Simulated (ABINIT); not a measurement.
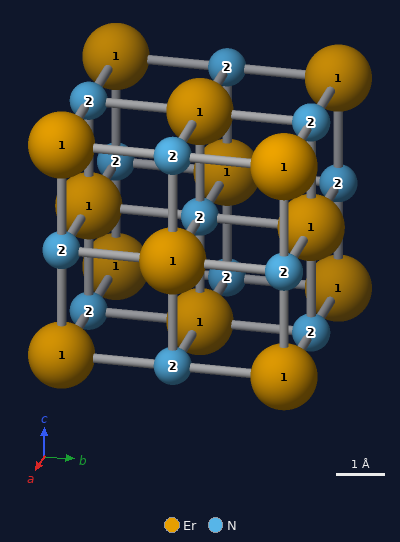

*The structure as given in the input (ball-and-stick view of the cell 4 times as large as that of the calculation, set on its symmetry axes, seen at an oblique angle; atoms are numbered from 1 in the order of the input).*

Run report: ErN, phonon calculation (part 1 of 4)

System: ErN (2 atoms in the cell).
Method: Kohn-Sham DFT of a periodic cell, PBEsol, JTH PAW PBE v2.0, spin-polarised (ABINIT 10.8.3).

The structure derives from an entry of the Crystallography Open Database.

The input:
```
# Datasets
ndtset 2

# Pseudopotentials
pp_dirpath "./"
pseudos "Er.GGA_PBE-JTH.xml, N.GGA_PBE-JTH.xml"

# Structure
acell 6.4782162104 6.4782162104 6.4782162104
rprim
     0.0000000000     0.7071067812     0.7071067812
     0.7071067812     0.0000000000     0.7071067812
     0.7071067812     0.7071067812     0.0000000000
ntypat 2
znucl 68 7
natom 2
typat 1 2
xred
            0.0            0.0            0.0
            1/2            1/2            1/2

# Plane-wave basis
ecut 22.0
pawecutdg 44.0
pawxcdev 0

# k points
ngkpt 4 4 4
nshiftk 4
shiftk
     0.5000000000     0.5000000000     0.5000000000
     0.5000000000     0.0000000000     0.0000000000
     0.0000000000     0.5000000000     0.0000000000
     0.0000000000     0.0000000000     0.5000000000

# Exchange and correlation
ixc -116133

# Bands and occupations
nband 26
occopt 3
tsmear 0.00183747

# Spin
nsppol 2
spinat
     0.0000000000     0.0000000000     3.0000000000
     0.0000000000     0.0000000000     0.0000000000

# SCF cycle
nstep 80

# Output
prteig 0
prtebands 0
prtwf 0
prtden 0
prtpot 0

# Dataset 1: ground state
kptopt1 1
tolvrs1 1.0e-11
prtwf1 1
tolwfr1 1.0e-14
nbdbuf1 4
nline1 6

# Dataset 2: response at q = 0 to atomic displacements
rfphon2 1
rfatpol2 1 2
rfdir2 1 1 1
getwfk2 1
kptopt2 2
nqpt2 1
qpt2 0.0 0.0 0.0
tolvrs2 1.0e-8
```

File mrgddb.in:
```
merged_DDB
ErN
2
runo_DS1_DDB
runo_DS2_DDB
```

File anaddb.abi:
```
ddb_filepath "merged_DDB"
output_file "anaddb.abo"
outdata_prefix "ana"
asr 1
chneut 0
dipdip 0
dieflag 0
enunit 0
eivec 1
nph1l 1
qph1l 0.0 0.0 0.0 1.0
```

Machine: 1 thread of Arm Neoverse V2, 24 GiB of memory available, shared host.

Launch command:
```bash
abinit run.abi > log 2>&1
mrgddb < mrgddb.in > mrgddb.log 2>&1
anaddb anaddb.abi > anaddb.log 2>&1
```

The program's output:
```
.Version 10.8.3 of ABINIT
 DATASET    1 : space group Fm -3 m (#225); Bravais cF (face-center cubic)
================================================================================
 Values of the parameters that define the memory need for DATASET  1.
     intxc =       0    ionmov =       0      iscf =      17    lmnmax =      32
     lnmax =       8     mgfft =      30  mpssoang =       4    mqgrid =    3001
     natom =       2  nloc_mem =       2    nspden =       2   nspinor =       1
    nsppol =       2      nsym =      48    n1xccc =       1    ntypat =       2
    occopt =       3   xclevel =       2
       mpw =         959          nfft =       27000          nkpt =          10
 PAW method is used; the additional fine FFT grid is defined by:
   mgfftf=        40    nfftf =     64000
================================================================================
================================================================================

 DATASET    2 : space group Fm -3 m (#225); Bravais cF (face-center cubic)
================================================================================
 Values of the parameters that define the memory need for DATASET  2 (RF).
     intxc =       0      iscf =       7    lmnmax =      32     lnmax =       8
     mgfft =      30  mpssoang =       4    mqgrid =    3001     natom =       2
  nloc_mem =       2    nspden =       2   nspinor =       1    nsppol =       2
      nsym =      48    n1xccc =       1    ntypat =       2    occopt =       3
   xclevel =       2
      nfft =       27000          nkpt =         128
================================================================================
================================================================================

--------------------------------------------------------------------------------
------------- Echo of variables that govern the present computation ------------
--------------------------------------------------------------------------------
 -outvars: echo values of preprocessed input variables --------
            acell      6.4782162104E+00  6.4782162104E+00  6.4782162104E+00 Bohr
              amu      1.67260000E+02  1.40067400E+01
             ecut      2.20000000E+01 Hartree
           getwfk1          0
           getwfk2          1
             iscf1         17
             iscf2          7
              ixc     -116133
           jdtset        1    2
                       outvar_i_n : Printing only first  50 k-points.
           kptopt1          1
           kptopt2          2
         kptrlatt        4   -4    4     -4    4    4     -4   -4    4
          kptrlen      3.66463249E+01
            natom           2
            nband1         26
            nband2         26
           nbdbuf1          4
           nbdbuf2          2
           ndtset           2
            ngfft          30      30      30
          ngfftdg          40      40      40
             nkpt1         10
             nkpt2        128
            nline1          6
            nline2          4
             nqpt1          0
             nqpt2          1
           nspden           2
           nsppol           2
            nstep          80
             nsym          48
           ntypat           2
                       prtocc : prtvol=0, do not print more k-points.
                       1.000000  1.000000  1.000000  1.000000  1.000000  1.000000
                       1.000000  1.000000  1.000000  1.000000  1.000000  1.000000
                       1.000000  1.000000  0.000000  0.000000  0.000000  0.000000
                       0.000000  0.000000  0.000000  0.000000  0.000000  0.000000
                       0.000000  0.000000
                       1.000000  1.000000  1.000000  1.000000  1.000000  1.000000
                       1.000000  1.000000  1.000000  1.000000  1.000000  1.000000
                       1.000000  1.000000  0.000000  0.000000  0.000000  0.000000
                       0.000000  0.000000  0.000000  0.000000  0.000000  0.000000
                       0.000000  0.000000
                       1.000000  1.000000  1.000000  1.000000  1.000000  1.000000
                       1.000000  1.000000  1.000000  1.000000  1.000000  1.000000
                       1.000000  1.000000  0.000000  0.000000  0.000000  0.000000
                       0.000000  0.000000  0.000000  0.000000  0.000000  0.000000
                       0.000000  0.000000
                       1.000000  1.000000  1.000000  1.000000  1.000000  1.000000
                       1.000000  1.000000  1.000000  1.000000  1.000000  1.000000
                       1.000000  1.000000  0.000000  0.000000  0.000000  0.000000
                       0.000000  0.000000  0.000000  0.000000  0.000000  0.000000
                       0.000000  0.000000
                       1.000000  1.000000  1.000000  1.000000  1.000000  1.000000
                       1.000000  1.000000  1.000000  1.000000  1.000000  1.000000
                       1.000000  1.000000  0.000000  0.000000  0.000000  0.000000
                       0.000000  0.000000  0.000000  0.000000  0.000000  0.000000
                       0.000000  0.000000
                       1.000000  1.000000  1.000000  1.000000  1.000000  1.000000
                       1.000000  1.000000  1.000000  1.000000  1.000000  1.000000
                       1.000000  1.000000  0.000000  0.000000  0.000000  0.000000
                       0.000000  0.000000  0.000000  0.000000  0.000000  0.000000
                       0.000000  0.000000
                       1.000000  1.000000  1.000000  1.000000  1.000000  1.000000
                       1.000000  1.000000  1.000000  1.000000  1.000000  1.000000
                       1.000000  1.000000  0.000000  0.000000  0.000000  0.000000
                       0.000000  0.000000  0.000000  0.000000  0.000000  0.000000
                       0.000000  0.000000
                       1.000000  1.000000  1.000000  1.000000  1.000000  1.000000
                       1.000000  1.000000  1.000000  1.000000  1.000000  1.000000
                       1.000000  1.000000  0.000000  0.000000  0.000000  0.000000
                       0.000000  0.000000  0.000000  0.000000  0.000000  0.000000
                       0.000000  0.000000
                       1.000000  1.000000  1.000000  1.000000  1.000000  1.000000
                       1.000000  1.000000  1.000000  1.000000  1.000000  1.000000
                       1.000000  1.000000  0.000000  0.000000  0.000000  0.000000
                       0.000000  0.000000  0.000000  0.000000  0.000000  0.000000
                       0.000000  0.000000
                       1.000000  1.000000  1.000000  1.000000  1.000000  1.000000
                       1.000000  1.000000  1.000000  1.000000  1.000000  1.000000
                       1.000000  1.000000  0.000000  0.000000  0.000000  0.000000
                       0.000000  0.000000  0.000000  0.000000  0.000000  0.000000
                       0.000000  0.000000
                       1.000000  1.000000  1.000000  1.000000  1.000000  1.000000
                       1.000000  1.000000  1.000000  1.000000  1.000000  1.000000
                       1.000000  1.000000  0.000000  0.000000  0.000000  0.000000
                       0.000000  0.000000  0.000000  0.000000  0.000000  0.000000
                       0.000000  0.000000
                       1.000000  1.000000  1.000000  1.000000  1.000000  1.000000
                       1.000000  1.000000  1.000000  1.000000  1.000000  1.000000
                       1.000000  1.000000  0.000000  0.000000  0.000000  0.000000
                       0.000000  0.000000  0.000000  0.000000  0.000000  0.000000
                       0.000000  0.000000
                       1.000000  1.000000  1.000000  1.000000  1.000000  1.000000
                       1.000000  1.000000  1.000000  1.000000  1.000000  1.000000
                       1.000000  1.000000  0.000000  0.000000  0.000000  0.000000
                       0.000000  0.000000  0.000000  0.000000  0.000000  0.000000
                       0.000000  0.000000
                       1.000000  1.000000  1.000000  1.000000  1.000000  1.000000
                       1.000000  1.000000  1.000000  1.000000  1.000000  1.000000
                       1.000000  1.000000  0.000000  0.000000  0.000000  0.000000
                       0.000000  0.000000  0.000000  0.000000  0.000000  0.000000
                       0.000000  0.000000
                       1.000000  1.000000  1.000000  1.000000  1.000000  1.000000
                       1.000000  1.000000  1.000000  1.000000  1.000000  1.000000
                       1.000000  1.000000  0.000000  0.000000  0.000000  0.000000
                       0.000000  0.000000  0.000000  0.000000  0.000000  0.000000
                       0.000000  0.000000
                       1.000000  1.000000  1.000000  1.000000  1.000000  1.000000
                       1.000000  1.000000  1.000000  1.000000  1.000000  1.000000
                       1.000000  1.000000  0.000000  0.000000  0.000000  0.000000
                       0.000000  0.000000  0.000000  0.000000  0.000000  0.000000
                       0.000000  0.000000
                       1.000000  1.000000  1.000000  1.000000  1.000000  1.000000
                       1.000000  1.000000  1.000000  1.000000  1.000000  1.000000
                       1.000000  1.000000  0.000000  0.000000  0.000000  0.000000
                       0.000000  0.000000  0.000000  0.000000  0.000000  0.000000
                       0.000000  0.000000
                       1.000000  1.000000  1.000000  1.000000  1.000000  1.000000
                       1.000000  1.000000  1.000000  1.000000  1.000000  1.000000
                       1.000000  1.000000  0.000000  0.000000  0.000000  0.000000
                       0.000000  0.000000  0.000000  0.000000  0.000000  0.000000
                       0.000000  0.000000
                       1.000000  1.000000  1.000000  1.000000  1.000000  1.000000
                       1.000000  1.000000  1.000000  1.000000  1.000000  1.000000
                       1.000000  1.000000  0.000000  0.000000  0.000000  0.000000
                       0.000000  0.000000  0.000000  0.000000  0.000000  0.000000
                       0.000000  0.000000
                       1.000000  1.000000  1.000000  1.000000  1.000000  1.000000
                       1.000000  1.000000  1.000000  1.000000  1.000000  1.000000
                       1.000000  1.000000  0.000000  0.000000  0.000000  0.000000
                       0.000000  0.000000  0.000000  0.000000  0.000000  0.000000
                       0.000000  0.000000
                       1.000000  1.000000  1.000000  1.000000  1.000000  1.000000
                       1.000000  1.000000  1.000000  1.000000  1.000000  1.000000
                       1.000000  1.000000  0.000000  0.000000  0.000000  0.000000
                       0.000000  0.000000  0.000000  0.000000  0.000000  0.000000
                       0.000000  0.000000
                       1.000000  1.000000  1.000000  1.000000  1.000000  1.000000
                       1.000000  1.000000  1.000000  1.000000  1.000000  1.000000
                       1.000000  1.000000  0.000000  0.000000  0.000000  0.000000
                       0.000000  0.000000  0.000000  0.000000  0.000000  0.000000
                       0.000000  0.000000
                       1.000000  1.000000  1.000000  1.000000  1.000000  1.000000
                       1.000000  1.000000  1.000000  1.000000  1.000000  1.000000
                       1.000000  1.000000  0.000000  0.000000  0.000000  0.000000
                       0.000000  0.000000  0.000000  0.000000  0.000000  0.000000
                       0.000000  0.000000
                       1.000000  1.000000  1.000000  1.000000  1.000000  1.000000
                       1.000000  1.000000  1.000000  1.000000  1.000000  1.000000
                       1.000000  1.000000  0.000000  0.000000  0.000000  0.000000
                       0.000000  0.000000  0.000000  0.000000  0.000000  0.000000
                       0.000000  0.000000
                       1.000000  1.000000  1.000000  1.000000  1.000000  1.000000
                       1.000000  1.000000  1.000000  1.000000  1.000000  1.000000
                       1.000000  1.000000  0.000000  0.000000  0.000000  0.000000
                       0.000000  0.000000  0.000000  0.000000  0.000000  0.000000
                       0.000000  0.000000
                       1.000000  1.000000  1.000000  1.000000  1.000000  1.000000
                       1.000000  1.000000  1.000000  1.000000  1.000000  1.000000
                       1.000000  1.000000  0.000000  0.000000  0.000000  0.000000
                       0.000000  0.000000  0.000000  0.000000  0.000000  0.000000
                       0.000000  0.000000
                       1.000000  1.000000  1.000000  1.000000  1.000000  1.000000
                       1.000000  1.000000  1.000000  1.000000  1.000000  1.000000
                       1.000000  1.000000  0.000000  0.000000  0.000000  0.000000
                       0.000000  0.000000  0.000000  0.000000  0.000000  0.000000
                       0.000000  0.000000
                       1.000000  1.000000  1.000000  1.000000  1.000000  1.000000
                       1.000000  1.000000  1.000000  1.000000  1.000000  1.000000
                       1.000000  1.000000  0.000000  0.000000  0.000000  0.000000
                       0.000000  0.000000  0.000000  0.000000  0.000000  0.000000
                       0.000000  0.000000
                       1.000000  1.000000  1.000000  1.000000  1.000000  1.000000
                       1.000000  1.000000  1.000000  1.000000  1.000000  1.000000
                       1.000000  1.000000  0.000000  0.000000  0.000000  0.000000
                       0.000000  0.000000  0.000000  0.000000  0.000000  0.000000
                       0.000000  0.000000
                       1.000000  1.000000  1.000000  1.000000  1.000000  1.000000
                       1.000000  1.000000  1.000000  1.000000  1.000000  1.000000
                       1.000000  1.000000  0.000000  0.000000  0.000000  0.000000
                       0.000000  0.000000  0.000000  0.000000  0.000000  0.000000
                       0.000000  0.000000
                       1.000000  1.000000  1.000000  1.000000  1.000000  1.000000
                       1.000000  1.000000  1.000000  1.000000  1.000000  1.000000
                       1.000000  1.000000  0.000000  0.000000  0.000000  0.000000
                       0.000000  0.000000  0.000000  0.000000  0.000000  0.000000
                       0.000000  0.000000
                       1.000000  1.000000  1.000000  1.000000  1.000000  1.000000
                       1.000000  1.000000  1.000000  1.000000  1.000000  1.000000
                       1.000000  1.000000  0.000000  0.000000  0.000000  0.000000
                       0.000000  0.000000  0.000000  0.000000  0.000000  0.000000
                       0.000000  0.000000
                       1.000000  1.000000  1.000000  1.000000  1.000000  1.000000
                       1.000000  1.000000  1.000000  1.000000  1.000000  1.000000
                       1.000000  1.000000  0.000000  0.000000  0.000000  0.000000
                       0.000000  0.000000  0.000000  0.000000  0.000000  0.000000
                       0.000000  0.000000
                       1.000000  1.000000  1.000000  1.000000  1.000000  1.000000
                       1.000000  1.000000  1.000000  1.000000  1.000000  1.000000
                       1.000000  1.000000  0.000000  0.000000  0.000000  0.000000
                       0.000000  0.000000  0.000000  0.000000  0.000000  0.000000
                       0.000000  0.000000
                       1.000000  1.000000  1.000000  1.000000  1.000000  1.000000
                       1.000000  1.000000  1.000000  1.000000  1.000000  1.000000
                       1.000000  1.000000  0.000000  0.000000  0.000000  0.000000
                       0.000000  0.000000  0.000000  0.000000  0.000000  0.000000
                       0.000000  0.000000
                       1.000000  1.000000  1.000000  1.000000  1.000000  1.000000
                       1.000000  1.000000  1.000000  1.000000  1.000000  1.000000
                       1.000000  1.000000  0.000000  0.000000  0.000000  0.000000
                       0.000000  0.000000  0.000000  0.000000  0.000000  0.000000
                       0.000000  0.000000
                       1.000000  1.000000  1.000000  1.000000  1.000000  1.000000
                       1.000000  1.000000  1.000000  1.000000  1.000000  1.000000
                       1.000000  1.000000  0.000000  0.000000  0.000000  0.000000
                       0.000000  0.000000  0.000000  0.000000  0.000000  0.000000
                       0.000000  0.000000
                       1.000000  1.000000  1.000000  1.000000  1.000000  1.000000
                       1.000000  1.000000  1.000000  1.000000  1.000000  1.000000
                       1.000000  1.000000  0.000000  0.000000  0.000000  0.000000
                       0.000000  0.000000  0.000000  0.000000  0.000000  0.000000
                       0.000000  0.000000
                       1.000000  1.000000  1.000000  1.000000  1.000000  1.000000
                       1.000000  1.000000  1.000000  1.000000  1.000000  1.000000
                       1.000000  1.000000  0.000000  0.000000  0.000000  0.000000
                       0.000000  0.000000  0.000000  0.000000  0.000000  0.000000
                       0.000000  0.000000
                       1.000000  1.000000  1.000000  1.000000  1.000000  1.000000
                       1.000000  1.000000  1.000000  1.000000  1.000000  1.000000
```

Run time: the PBEsol phonon run behind this took 8.5 min (wall time) on one thread of Arm Neoverse V2. The machine was shared with other jobs.
